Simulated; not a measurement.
# Where V_B-V_O puts its levels in the gap of GaBO3 (R-3c)

Wanted: the transition levels of a complex in GaBO3 (R-3c), from a cell of 80 host atoms with 1 B and 1 O taken out.

Program: an electronic-structure code. Level of theory: place-levels on PBEsol runs: charge-transition levels and formation energies with image-charge correction and potential alignment at the atomic sites. Results are calculated unless marked as measured.

## Step 1: Set-up

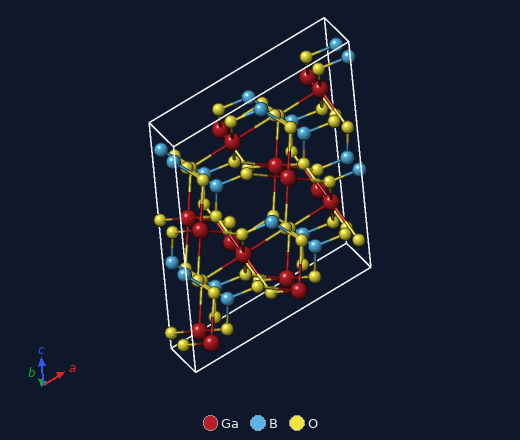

The cell as given, slightly off an axis (gallium red, boron blue, oxygen yellow). Some periodic images of atoms are drawn too.

The cell holds 78 atoms: 16 Ga, 15 B and 47 O. Its edges and angles: a = 10.832 Å, b = 10.832 Å, c = 10.832 Å, α = 50.1°, β = 50.1°, γ = 50.1°. It derives from GaBO3 (space group R-3c). Nearest the centre at fractional (0.625, 0.550, 0.200): O25 at 1.83 Å, O75 at 1.83 Å, Ga41 at 2.39 Å, Ga70 at 2.39 Å, O28 at 2.72 Å, O66 at 2.72 Å, O48 at 2.77 Å, O68 at 2.77 Å.

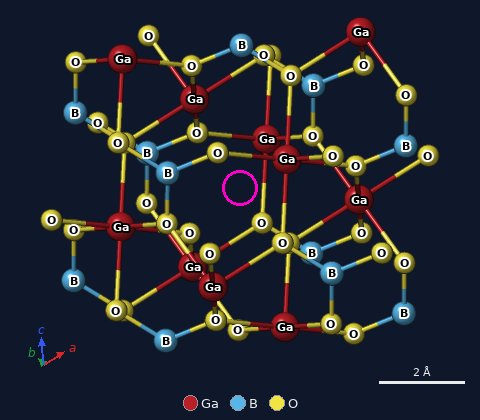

The atoms within 5 Å of the centre. A ring marks the centre wherever it is empty.

As a file:

```xyz
78
Lattice="4.5849 2.6471 9.4498 -4.5849 2.6471 9.4498 0.0000 -5.2942 9.4498" Properties=species:S:1:pos:R:3 pbc="T T T"
Ga    0.0000    0.0000    7.0874
Ga    0.0000    0.0000    0.0000
B     0.0000    0.0000    3.5437
B     0.0000    0.0000   10.6311
O     0.9120    1.3235    8.2686
O    -1.6022    0.1281    8.2686
O     0.6902   -1.4516    8.2686
O     1.6022   -0.1281    5.9062
O    -0.6902    1.4516    5.9062
O    -0.9120   -1.3235    5.9062
Ga    0.0000   -2.6471   11.8123
Ga    0.0000   -2.6471    4.7249
B     0.0000   -2.6471    8.2686
B     0.0000   -2.6471   15.3560
O     0.9120   -1.3235   12.9935
O    -1.6022   -2.5190   12.9935
O     0.6902   -4.0987   12.9935
O     1.6022   -2.7752   10.6311
O    -0.6902   -1.1955   10.6311
O    -0.9120   -3.9706   10.6311
Ga   -2.2925    1.3235   11.8123
Ga   -2.2925    1.3235    4.7249
B    -2.2925    1.3235    8.2686
B    -2.2925    1.3235   15.3560
O    -1.3804    2.6471   12.9935
O    -3.8947    1.4516   12.9935
O    -1.6022   -0.1281   12.9935
O    -0.6902    1.1955   10.6311
O    -2.9827    2.7752   10.6311
O    -3.2045    0.0000   10.6311
Ga   -2.2925   -1.3235   16.5372
Ga   -2.2925   -1.3235    9.4498
B    -2.2925   -1.3235   12.9935
B    -2.2925   -1.3235   20.0809
O    -1.3804    0.0000   17.7185
O    -3.8947   -1.1955   17.7185
O    -1.6022   -2.7752   17.7185
O    -0.6902   -1.4516   15.3560
O    -2.9827    0.1281   15.3560
O    -3.2045   -2.6471   15.3560
Ga    2.2925    1.3235   11.8123
Ga    2.2925    1.3235    4.7249
B     2.2925    1.3235    8.2686
B     2.2925    1.3235   15.3560
O     3.2045    2.6471   12.9935
O     2.9827   -0.1281   12.9935
O     3.8947    1.1955   10.6311
O     1.6022    2.7752   10.6311
O     1.3804    0.0000   10.6311
Ga    2.2925   -1.3235   16.5372
Ga    2.2925   -1.3235    9.4498
B     2.2925   -1.3235   12.9935
B     2.2925   -1.3235   20.0809
O     3.2045    0.0000   17.7185
O     0.6902   -1.1955   17.7185
O     2.9827   -2.7752   17.7185
O     3.8947   -1.4516   15.3560
O     1.6022    0.1281   15.3560
O     1.3804   -2.6471   15.3560
Ga    0.0000    2.6471   16.5372
Ga    0.0000    2.6471    9.4498
B     0.0000    2.6471   20.0809
O     0.9120    3.9706   17.7185
O    -1.6022    2.7752   17.7185
O     0.6902    1.1955   17.7185
O     1.6022    2.5190   15.3560
O    -0.6902    4.0987   15.3560
O    -0.9120    1.3235   15.3560
Ga    0.0000    0.0000   21.2622
Ga    0.0000    0.0000   14.1748
B     0.0000    0.0000   17.7185
B     0.0000    0.0000   24.8058
O     0.9120    1.3235   22.4434
O    -1.6022    0.1281   22.4434
O     0.6902   -1.4516   22.4434
O     1.6022   -0.1281   20.0809
O    -0.6902    1.4516   20.0809
O    -0.9120   -1.3235   20.0809
```

Screening for the image-charge correction: ε∞ = (3.90, 3.90, 3.48), ε0 = (10.39, 10.39, 11.08), computed on the host (DFPT, PBEsol).

The cell's shortest repeat is 9.2 Å.

## Step 2: What was run first

Levels follow from differences of total energies between charge states, each relaxed by itself.

Each atom starts 0.05 Å or so off its site in a random direction: a symmetric start keeps its symmetry, and would miss off-centre moves and Jahn–Teller distortions. Forces are taken at one point at (¼, ¼, ¼). The cell holds 2 electrons more than the neutral one, with a uniform background that keeps it neutral on the whole. The electron count is odd, so at least one spin is unpaired; this run locks the moment at 1 μB.

The sampling was tested on the host first: at the k-points planned (1x1x1 shifted 0.25 0.25 0.25) its energy lies 0.011 eV an atom from the dense-mesh value, under the bound of 0.02 eV set for this test; that bounds the host's error, not the defect's.

One of the inputs; charge, spin and start change from state to state.

Contents of qm2_M1.relax/input.yaml:

```yaml
crystal:
  lattice:
    - [2.29245231, 1.32354796, 4.72492267]
    - [-2.29245231, 1.32354796, 4.72492267]
    - [0.0, -2.64709591, 4.72492267]
  atoms:
    - { symbol: Ga, position: [0.5, 0.5, 0.5] }
    - { symbol: Ga, position: [0.0, 0.0, 0.0] }
    - { symbol: B, position: [0.25, 0.25, 0.25] }
    - { symbol: B, position: [0.75, 0.75, 0.75] }
    - { symbol: O, position: [0.94892307, 0.55107693, 0.25] }
    - { symbol: O, position: [0.25, 0.94892307, 0.55107693] }
    - { symbol: O, position: [0.55107693, 0.25, 0.94892307] }
    - { symbol: O, position: [0.75, 0.05107693, 0.44892307] }
    - { symbol: O, position: [0.44892307, 0.75, 0.05107693] }
    - { symbol: O, position: [0.05107693, 0.44892307, 0.75] }
  supercell: [2, 2, 2]
  defects: [{ vacancy: 62 }, { vacancy: 45 }]
total_charge: -2
basis:
  ecutwfc: 420
  xc_grid: 2
hamiltonian:
  xc: pbesol
kpoints:
  mp_grid: { grid: [1, 1, 1], shift: [0.25, 0.25, 0.25] }
magnetization:
  spin_polarized: true
  initial_magnetization: 1
  spin_locking: { lock_magnetization: hard }
scf:
  occupations: { method: fixed }
  max_iter: 60
output:
  forces: true
  charged_corrections:
    epsilon: [3.9, 3.9, 3.48]
    static_epsilon: [10.39, 10.39, 11.08]
    defect_position: [0.625, 0.549731, 0.200269]
relax:
  f_tol: 0.02
  max_steps: 80
  random_displacement: { amplitude: 0.05, seed: 6866 }
checkpoint:
  write: "../qm2_M1.relax.run"
  compress: false
  write_wavefunctions: true
  write_every: 100000
```

Command:

```console
$ dft run input.yaml --threads 4 --pin off --max-ram 14131MiB --backend cpu --events-out ev --progress --plain --runs-dir out
```

Defect states can disperse in a cell of this size, so the energy is taken again at a 2×2×2 shifted mesh, on the relaxed structure.

The run of this state that the levels use, under PBEsol:

Contents of qm2_M1.point/input.yaml:

```yaml
crystal:
  checkpoint: "../qm2_M1.relax.run"
  host: checkpoint
total_charge: -2
basis:
  ecutwfc: 420
  xc_grid: 2
hamiltonian:
  xc: pbesol
kpoints:
  mp_grid: { grid: [2, 2, 2], shift: [0.5, 0.5, 0.5] }
magnetization:
  spin_polarized: true
  initial_magnetization: 1
  spin_locking: { lock_magnetization: hard }
scf:
  occupations: { method: fermi_dirac, width: 0.01 }
  max_iter: 60
output:
  forces: true
  eigenvalues: true
  charged_corrections:
    epsilon: [3.9, 3.9, 3.48]
    static_epsilon: [10.39, 10.39, 11.08]
    defect_position: [0.625, 0.549731, 0.200269]
  eigenstates: { localisation: true }
  populations: true
  efg: {}
checkpoint:
  read: "../qm2_M1.relax.run"
  write: "../qm2_M1.point.run"
  compress: false
  write_wavefunctions: false
  write_every: 100000
```

Relaxations under PBEsol at one point at (¼, ¼, ¼); times on 4 threads of Arm Neoverse V1, shared host:

| charge | moment (μB) | occupations | outcome | steps | largest displacement against the far atoms (Å) | time |
| --- | --- | --- | --- | --- | --- | --- |
| −2 | 1 | fixed | converged | 6 | 0.17 | 2.8 min |
| −1 | 0 | fixed | converged | 7 | 0.24 | 1.8 min |
| −1 | 2 | fixed | converged | 7 | 0.12 | 3 min |
| 0 | 1 | fixed | converged | 6 | 0.25 | 2.8 min |
| +1 | 0 | fixed | converged | 13 | 0.62 | 3.3 min |
| +1 | 2 | fixed | converged | 6 | 0.24 | 4 min |

Single points under PBEsol at a 2×2×2 shifted mesh; times on 4 threads of Arm Neoverse V1, shared host:

| charge | moment (μB) | occupations | outcome | time |
| --- | --- | --- | --- | --- |
| −2 | 1 | fermi-dirac | converged | 3.5 min |
| −1 | 0 | fermi-dirac | converged | 1.7 min |
| −1 | 2 | fermi-dirac | converged | 3.8 min |
| 0 | 1 | fermi-dirac | converged | 3.6 min |
| +1 | 0 | fermi-dirac | converged | 95 s |
| +1 | 2 | fermi-dirac | converged | 3.9 min |

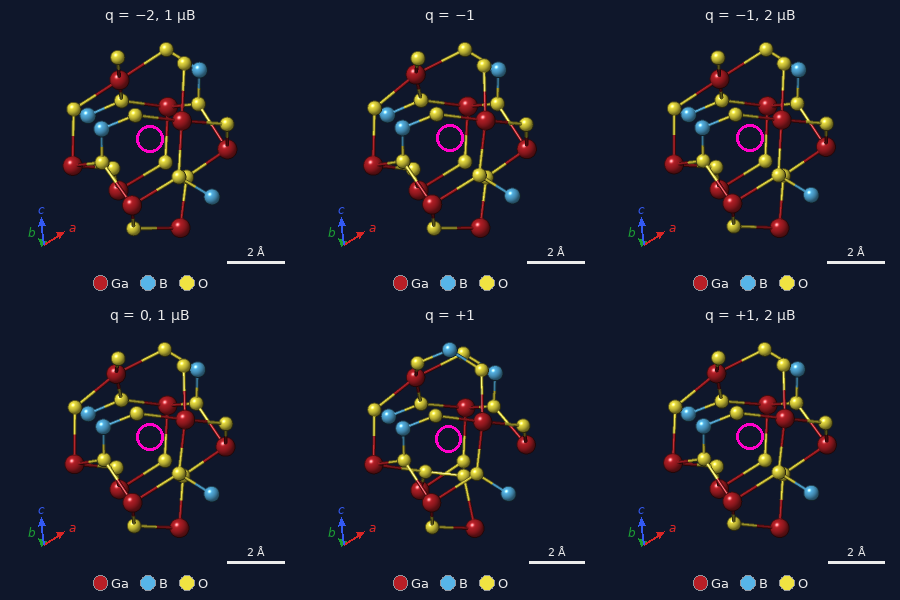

The structures near the centre after relaxation with PBEsol, by charge. A ring marks the centre wherever it is empty.

Distances (Å) from the ideal centre to the nearest atoms after relaxation with PBEsol:

| charge | moment (μB) | 1. | 2. | 3. | 4. | 5. | 6. |
| --- | --- | --- | --- | --- | --- | --- | --- |
| −2 | 1 | O 1.90 | O 1.91 | Ga 2.38 | Ga 2.38 | O 2.68 | O 2.70 |
| −1 | 0 | O 1.93 | O 1.93 | Ga 2.61 | Ga 2.61 | O 2.64 | O 2.64 |
| −1 | 2 | O 1.85 | O 1.85 | Ga 2.41 | Ga 2.42 | O 2.67 | O 2.67 |
| 0 | 1 | O 1.87 | O 1.87 | O 2.61 | Ga 2.62 | Ga 2.62 | O 2.62 |
| +1 | 0 | O 1.54 | O 1.72 | O 2.59 | O 2.60 | Ga 2.62 | Ga 2.62 |
| +1 | 2 | O 1.85 | O 1.86 | Ga 2.62 | Ga 2.62 | O 2.62 | O 2.63 |

(Part 1 of 2 ends here.)

[Logs are printed without paths, hosts, clocks, repeated set-up lines and the standing remarks that a program may print on its own settings, such as how far it seeks lower states.]

[Hosts, paths, dates, database ids (printed as entryN), source tags and the programs' standing remarks are cut or masked in the printed files.]

[Where a table of states has a column of steps, it counts the stored structures, which are thinned; the runs took as many ionic steps or more.]

[A defect's name tells the site on which it was built; relaxed atoms can leave that site.]

[For some hosts the program warned that the k-mesh of the response run may be too coarse for force constants and the static dielectric constant; such warnings are not shown here.]
